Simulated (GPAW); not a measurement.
# WS2 (Tungstenite): one start, several treatments of the self-energy

How much does the gap of WS2 (Tungstenite) depend on the approximation to the self-energy?

Method: LDA and many-body steps on it, plane waves, in GPAW 26.7.0.

The database entry behind the starting cell differs from later determinations by our own check (an axis about 1.4 % long against later determinations), so it need not match the best structure at ambient conditions.

## 1. The starting structure

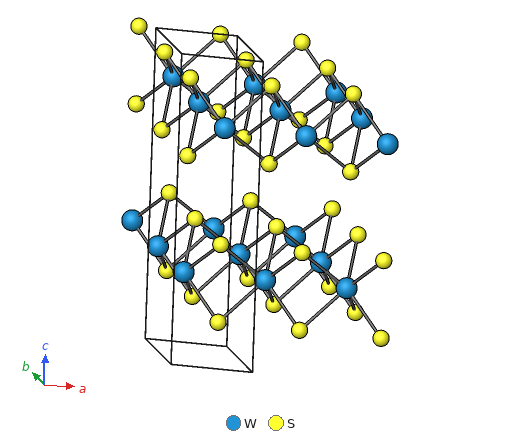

The starting structure, seen slightly off an axis (tungsten blue, sulfur yellow). 3×3×1 cells are drawn.

Coordinates:

```cif
data_structure
_symmetry_space_group_name_H-M 'P6_3/mmc'
_symmetry_Int_Tables_number 194
_cell_length_a 3.1800
_cell_length_b 3.1800
_cell_length_c 12.5000
_cell_angle_alpha 90.000
_cell_angle_beta 90.000
_cell_angle_gamma 120.000
_cell_volume 109.47
loop_
_atom_site_label
_atom_site_type_symbol
_atom_site_symmetry_multiplicity
_atom_site_Wyckoff_symbol
_atom_site_fract_x
_atom_site_fract_y
_atom_site_fract_z
_atom_site_occupancy
W1 W 2 c 0.33333 0.66667 0.25000 1
S1 S 4 f 0.33333 0.66667 0.62500 1
```

The cell and positions come from the Crystallography Open Database and are kept as given unless a step says otherwise. Spin-orbit coupling is left out unless a step names it.

## 2. Empty states on the mesh, 6×6×2 mesh, 258 bands

This step: GPAW 26.7.0; DFT, LDA, plane waves, PAW.

The sums over transitions need many empty states on a uniform mesh; this step solves for them.

run.py

```python
import json
import numpy as np
from gpaw.mpi import world
from gpaw import GPAW

calc = GPAW('gs.gpw').fixed_density(kpts={'size': (6, 6, 2), 'gamma': True},
    parallel={'domain': 1, 'band': 1},
    txt='nscf.txt')
calc.diagonalize_full_hamiltonian(nbands=258)
calc.write('full.gpw', mode='all')
res = {}
kpts = calc.get_ibz_k_points()
res['kpts'] = kpts
res['eigenvalues'] = [calc.get_eigenvalues(kpt=k) for k in range(len(kpts))]
res['n_electrons'] = calc.get_number_of_electrons()

if world.rank == 0:
    with open('result.json', 'w') as f:
        json.dump(res, f, default=lambda x: x.tolist())
```

The run is started by

```console
mpirun -n 4 gpaw python run.py
```

Numbers of over 12 decimals in the logs are rounded to 6 here.

The log of the run:

```text
Diagonalizing LCAO Hamiltonian
Converting LCAO to pw mode
convergence criteria:
- Maximum integral of absolute [eigenst]ate change: 4e-08 eV^2 / valence electron
maximum number of iterations: 100

SCF iterations
|iter     |     time |      energy | eigst |  dens |
|iter:   1|  |             | +0.40 |       |
|iter:   2|  |             | -1.08 |       |
|iter:   3|  |             | -2.23 |       |
[...]
|iter:   9|  |             | -6.35 |       |
|iter:  10|  |             | -6.89 |       |
|iter:  11|  |             | -7.49c|       |
SCF steps: 11
  __  _  _
 | _ |_)|_||  |
 |__||  | ||/\| - 26.7.0

Input parameters:
  mode=PW(ecut=450.000000),
  convergence={'density': 1e-06, 'bands': -3},
  gpts=array([16, 16, 63]),
  kpts=MonkhorstPack(size=(6, 6, 2), gamma=True),
  maxiter=100,
  nbands=35,
  occupations=Occupations(name='fermi-dirac', width=0.001, fixmagmom=False),
  parallel={'domain': 1, 'band': 1},
  xc=XC(name='LDA')
Matrix size: 2432x2432
# Writing to full.gpw (mode='all')
  [... matrices ...]

timing:  # [seconds]
  Total: 30.362  # ━━━━━━━━━━━━━━━━━━━━━━━━━━━━━━━━━━━━━━━━━━━━━━━━━━━━━━━━━━
```

Elapsed: 36 s, on 4 MPI ranks of Intel Xeon 6975P-C (Granite Rapids), shared host; peak memory 2.7 GiB; 2.4 min of CPU time.

This step gave:

- gap: 0.9686 eV
- k of the valence top: 0, 0, 0
- k of the conduction bottom: 0.3333, -0.1667, 0
- least direct gap: 1.718 eV
- k points computed: 14
- lowest point of the top converged band, above the valence top: 82.3660 eV

On this mesh the gap is 0.969 eV.

## 3. G0W0, Godby-Needs plasmon pole

Now the one-shot GW correction: screening in the RPA, then the self-energy of the levels asked for.

This step: G0W0 with a vertex from the rALDA kernel on LDA, plane waves, PAW.

run.py

```python
import json
import numpy as np
from gpaw.mpi import world
from gpaw.response.g0w0 import G0W0

gw = G0W0('full.gpw',
    filename='gw',
    kpts=[0, 4, 8],
    bands=(24, 28),
    ecut=100,
    nbands=248,
    integrate_gamma='WS',
    ppa=True,
    xc='rALDA',
    fxc_mode=None,
    fxc_modes=['GWP', 'GWS', 'GWG'],
    do_GW_too=True)
gw.calculate()
res = {mode: {k: v for k, v in r.items() if k != 'sigma_eskwn'}
       for mode, r in gw.all_results.items()}

if world.rank == 0:
    with open('result.json', 'w') as f:
        json.dump(res, f, default=lambda x: x.tolist())
```

The run is started by

```console
mpirun -n 4 gpaw python run.py
```

The log of the run:

```text
Using integrator: PointIntegrator
FrequencyGridDescriptor(from 0.000+0.000j to 0.000+27.211j eV, 2 points)
Nonperiodic BCs:  [False False False]
Using integrator: PointIntegrator
FrequencyGridDescriptor(from 0.000+0.000j to 0.000+27.211j eV, 2 points)
Nonperiodic BCs:  [False False False]
  ___  _ _ _
 |   || | | |
 | | || | | |
 |__ ||_____|
 |___|

BZ k-points: Symmetries present (total): 12

  [... matrices ...]
72 k-points: 6 x 6 x 2 Monkhorst-Pack grid + [1/12,1/12,1/4]
14 k-points in the irreducible part of the Brillouin zone
       k-points in crystal coordinates                weights
   0:     0.00000000    0.00000000    0.00000000          1/72
   1:     0.00000000    0.00000000    0.50000000          1/72
   2:     0.16666667    0.00000000    0.00000000          6/72
   3:     0.16666667    0.00000000    0.50000000          6/72
   4:     0.33333333   -0.16666667    0.00000000          6/72
   5:     0.33333333   -0.16666667    0.50000000          6/72
   6:     0.33333333    0.00000000    0.00000000          6/72
   7:     0.33333333    0.00000000    0.50000000          6/72
   8:     0.33333333    0.33333333    0.00000000          2/72
   9:     0.33333333    0.33333333    0.50000000          2/72
          ...
  13:     0.50000000    0.50000000    0.50000000          3/72

Distributing spins, k-points and bands (1 x 3 x 4) over 4 processes
Number of blocks: 1

Quasi particle states:
k-points (IBZ indices): [0, 4, 8]
Band range: (24, 28)
  [... matrices ...]
Computational parameters:
Plane wave cut-off: 100 eV
Number of bands: 248
Coulomb cutoff: None
Broadening: 0.1 eV

fxc modes: GW, GWG, GWP, GWS
Kernel: rALDA
Using Godby-Needs plasmon-pole approximation:
  Fitting energy: i*E0, E0 = 1.000 Hartree
Summing all q:

Calculating screened Coulomb potential
No Coulomb truncation
FrequencyGridDescriptor(from 0.000+0.000j to 0.000+27.211j eV, 2 points)
Removing empty qpoint cache files...

Calculating chi0 body with:
    Ground state adapter containing:
    Number of spins: 1
    Number of kpoints: 72
    Number of irreducible kpoints: 14
    Number of completely occupied states: 26
    Number of partially occupied states: 26
    Occupied states memory: 6.3984375 M / cpu

    Linear response parametrization:
    q_c: [1.3877787807814457e-17, 1.3877787807814457e-17, 0.0]
    Number of frequency points: 2
    Planewave cutoff: 100.0
    Number of bands: 248
    Number of planewaves: 267
    Broadening (eta): 1e-06
    comm.size: 4
    kncomm.size: 4
    blockcomm.size: 1

    Memory estimate of potentially large arrays:
        chi0_wGG: 2.175568 M / cpu
Integrating chi0 body.

Symmetries of q_c:
    Direct symmetries (Uq -> q): 12
    Indirect symmetries (TUq -> q): 0
In total 12 allowed symmetries.

  [... matrices ...]
14 groups of equivalent kpoints. 80.555556% reduction.

Integral kind: response function
Integrating chi0 head and wings.

Symmetries of q_c:
    Direct symmetries (Uq -> q): 12
    Indirect symmetries (TUq -> q): 0
In total 12 allowed symmetries.

  [... matrices ...]
14 groups of equivalent kpoints. 80.555556% reduction.

Integral kind: response function wings
Calculating rALDA kernel at 100.0 eV cutoff
q point 0 complete
q point 1 complete
q point 2 complete
q point 3 complete
q point 4 complete
q point 5 complete
[...]
q point 9 complete
q point 10 complete
q point 11 complete
[... the further q-points ...]

Results:
f:      Occupation numbers
eps:     KS-eigenvalues [eV]
vxc:     KS vxc [eV]
exx:     Exact exchange [eV]
sigma:   Self-energies [eV]
dsigma:  Self-energy derivatives
Z:       Renormalization factors
qp:      QP-energies [eV]

k-point 0 (0): (0.000, 0.000, 0.000)                GWP
band       f     eps     vxc     exx   sigma  dsigma       Z      qp
                                                                  GWP
  24   1.000   7.030 -17.252 -18.118   1.042  -0.277   0.783   7.168
  25   1.000   8.176 -19.092 -19.393   0.602  -0.281   0.781   8.411
  26   0.000  10.400 -18.631 -13.755  -3.889  -0.279   0.782  11.172
  27   0.000  10.400 -18.631 -13.755  -3.889  -0.279   0.782  11.172
                                                                  GWS
  24   1.000   7.030 -17.252 -18.118   1.382  -0.246   0.802   7.444
  25   1.000   8.176 -19.092 -19.393   0.929  -0.250   0.800   8.679
[...]
GWG
[...]
GW
[...]
k-point 1 (4): (0.333, -0.167, 0.000)                GWP
band       f     eps     vxc     exx   sigma  dsigma       Z      qp
                                                                  GWP
[...]
GWS
[...]
GWG
[...]
GW
[...]
k-point 2 (8): (0.333, 0.333, 0.000)                GWP
band       f     eps     vxc     exx   sigma  dsigma       Z      qp
                                                                  GWP
[...]
GWS
[...]
GWG
[...]
GW
[...]
25   1.000   7.584 -18.806 -19.083   0.679  -0.265   0.791   7.901
  26   0.000   9.302 -20.191 -15.763  -3.255  -0.262   0.793  10.231
  27   0.000   9.302 -20.191 -15.763  -3.255  -0.262   0.793  10.231
```

Elapsed: 21 min, on 4 MPI ranks; peak memory 6.7 GiB; 84 min of CPU time.

This step gave:

```yaml
gap_with_the_vertex_in_the_polarisability: 1.363 eV
gap_with_the_vertex_in_the_self_energy: 1.445 eV
gap_with_the_vertex_in_both: 1.414 eV
g0w0_gap_on_the_points_computed: 1.393 eV
least_direct_g0w0_gap_on_the_computed_points: 2.330 eV
z_at_the_valence_top: 0.7890
z_at_the_conduction_bottom: 0.7974
starting_gap_on_the_mesh: 0.9686 eV
k_of_the_valence_top: 0, 0, 0
k_of_the_conduction_bottom: 0.3333, -0.1667, 0
```

The gap on the mesh goes from 0.97 eV to 1.39 eV, a correction of +0.42 eV.

## 4. G0W0 with rALDA vertex

run.py: that of step 3 with these lines changed.

```diff
@@ -9,4 +9,4 @@
     bands=(24, 28),
-    ecut=100,
-    nbands=248,
+    ecut=60,
+    nbands=115,
     integrate_gamma='WS',
@@ -14,5 +14,3 @@
     xc='rALDA',
-    fxc_mode=None,
-    fxc_modes=['GWP', 'GWS', 'GWG'],
-    do_GW_too=True)
+    fxc_mode='GWG')
 gw.calculate()
```

The run is started by

```console
mpirun -n 4 gpaw python run.py
```

The log of the run:

```text
Using integrator: PointIntegrator
FrequencyGridDescriptor(from 0.000+0.000j to 0.000+27.211j eV, 2 points)
Nonperiodic BCs:  [False False False]
Using integrator: PointIntegrator
FrequencyGridDescriptor(from 0.000+0.000j to 0.000+27.211j eV, 2 points)
Nonperiodic BCs:  [False False False]
  ___  _ _ _
 |   || | | |
 | | || | | |
 |__ ||_____|
 |___|

BZ k-points: Symmetries present (total): 12

  [... matrices ...]
72 k-points: 6 x 6 x 2 Monkhorst-Pack grid + [1/12,1/12,1/4]
14 k-points in the irreducible part of the Brillouin zone
       k-points in crystal coordinates                weights
   0:     0.00000000    0.00000000    0.00000000          1/72
   1:     0.00000000    0.00000000    0.50000000          1/72
   2:     0.16666667    0.00000000    0.00000000          6/72
[...]
9:     0.33333333    0.33333333    0.50000000          2/72
          ...
  13:     0.50000000    0.50000000    0.50000000          3/72

Distributing spins, k-points and bands (1 x 3 x 4) over 4 processes
Number of blocks: 1

Quasi particle states:
k-points (IBZ indices): [0, 4, 8]
Band range: (24, 28)
  [... matrices ...]
Computational parameters:
Plane wave cut-off: 60 eV
Number of bands: 115
Coulomb cutoff: None
Broadening: 0.1 eV

fxc modes: GWG
Kernel: rALDA
Using Godby-Needs plasmon-pole approximation:
  Fitting energy: i*E0, E0 = 1.000 Hartree
Summing all q:

Calculating screened Coulomb potential
No Coulomb truncation
FrequencyGridDescriptor(from 0.000+0.000j to 0.000+27.211j eV, 2 points)
Removing empty qpoint cache files...

Calculating chi0 body with:
    Ground state adapter containing:
    Number of spins: 1
    Number of kpoints: 72
    Number of irreducible kpoints: 14
    Number of completely occupied states: 26
[...]
Number of planewaves: 99
    Broadening (eta): 1e-06
    comm.size: 4
    kncomm.size: 4
    blockcomm.size: 1

    Memory estimate of potentially large arrays:
        chi0_wGG: 0.299103 M / cpu
Integrating chi0 body.

Symmetries of q_c:
    Direct symmetries (Uq -> q): 12
    Indirect symmetries (TUq -> q): 0
In total 12 allowed symmetries.

  [... matrices ...]
14 groups of equivalent kpoints. 80.555556% reduction.

Integral kind: response function
Integrating chi0 head and wings.

Symmetries of q_c:
    Direct symmetries (Uq -> q): 12
    Indirect symmetries (TUq -> q): 0
In total 12 allowed symmetries.

  [... matrices ...]
14 groups of equivalent kpoints. 80.555556% reduction.

Integral kind: response function wings
Calculating rALDA kernel at 60.0 eV cutoff
q point 0 complete
q point 1 complete
q point 2 complete
[...]
q point 10 complete
q point 11 complete
[... the further q-points ...]

Results:
f:      Occupation numbers
eps:     KS-eigenvalues [eV]
vxc:     KS vxc [eV]
exx:     Exact exchange [eV]
sigma:   Self-energies [eV]
dsigma:  Self-energy derivatives
Z:       Renormalization factors
qp:      QP-energies [eV]

k-point 0 (0): (0.000, 0.000, 0.000)                GWG
band       f     eps     vxc     exx   sigma  dsigma       Z      qp
                                                                  GWG
  24   1.000   7.030 -17.252 -18.118   1.586  -0.252   0.799   7.605
  25   1.000   8.176 -19.092 -19.393   1.182  -0.255   0.797   8.879
  26   0.000  10.400 -18.631 -13.755  -3.285  -0.251   0.800  11.672
[...]
k-point 1 (4): (0.333, -0.167, 0.000)                GWG
band       f     eps     vxc     exx   sigma  dsigma       Z      qp
                                                                  GWG
[...]
k-point 2 (8): (0.333, 0.333, 0.000)                GWG
band       f     eps     vxc     exx   sigma  dsigma       Z      qp
                                                                  GWG
[...]
26   0.000   9.302 -20.191 -15.763  -2.793  -0.251   0.800  10.609
  27   0.000   9.302 -20.191 -15.763  -2.793  -0.251   0.800  10.609
```

It took 4.5 min on 4 MPI ranks; peak memory 3.4 GiB.

This step gave:

* quasiparticle gap on the points computed: 1.377 eV
* least direct quasiparticle gap on the computed points: 2.307 eV
* Z at the valence top: 0.7970
* Z at the conduction bottom: 0.8066
* starting gap on the mesh: 0.9686 eV
* k of the valence top: 0, 0, 0
* k of the conduction bottom: 0.3333, -0.1667, 0

Against G0W0 in GPAW (6×6×2 mesh, 248 bands, screening to 100 eV, Godby-Needs plasmon pole), the gap moves by −0.017 eV.

## 5. The runs together

Times are wall times on 4 MPI ranks of Intel Xeon 6975P-C (Granite Rapids), shared host, good to a factor of about two.

```tsv
run	mesh	bands	screening cutoff (eV)	DFT gap (eV)	gap on the mesh (eV)	direct (eV)	time
G0W0, Godby-Needs plasmon pole	6×6×2	248	100	0.969	1.393	2.330	21 min
G0W0 with rALDA vertex	6×6×2	115	60	0.969	1.377	2.307	4.5 min
```

## 6. Results

| Quantity | Value |
| --- | --- |
| G0W0, Godby-Needs plasmon pole | 1.393 eV |
| G0W0 with rALDA vertex | 1.377 eV |
| known limits | not at the basis limit; no spin-orbit coupling; coarse k mesh |

In words: G0W0 with rALDA vertex: −0.017 eV against G0W0, Godby-Needs plasmon pole, at other bands or cutoff, so not like for like. With the rALDA kernel as a vertex the gap is 1.36 eV (in the polarisability), 1.44 eV (in the self-energy) and 1.41 eV (in both), against 1.39 eV without. Bands and cutoff are finite, so the gap is not at the basis limit. The miss can reach some tenths of an eV and take either sign; the mesh is an error of its own. These stock PAW sets were not made for GW; the filled d or f shell of W lies in the frozen core, which bears on start and correction. In the G0W0 runs levels were corrected at 3 k points alone, so a gap called «on the mesh» is the least over those, and an edge elsewhere would be missed. The 6×6×2 mesh is coarse for this cell, which bears on the long-range parts of exchange and screening. The many-body steps are scalar-relativistic: spin-orbit coupling is not in them.

[Paths, hosts, dates, memory and timing lines, banners, echoed tables and standing remarks are left out of the program output.]

[Logs are printed without paths, hosts, clocks, repeated set-up lines and the standing remarks that a program may print on its own settings, such as how far it seeks lower states.]

[Runs of the session that timed out or met a known fault of the program may be left out.]

[Hosts, paths, dates, database ids (printed as entryN), source tags and the programs' standing remarks are cut or masked in the printed files.]
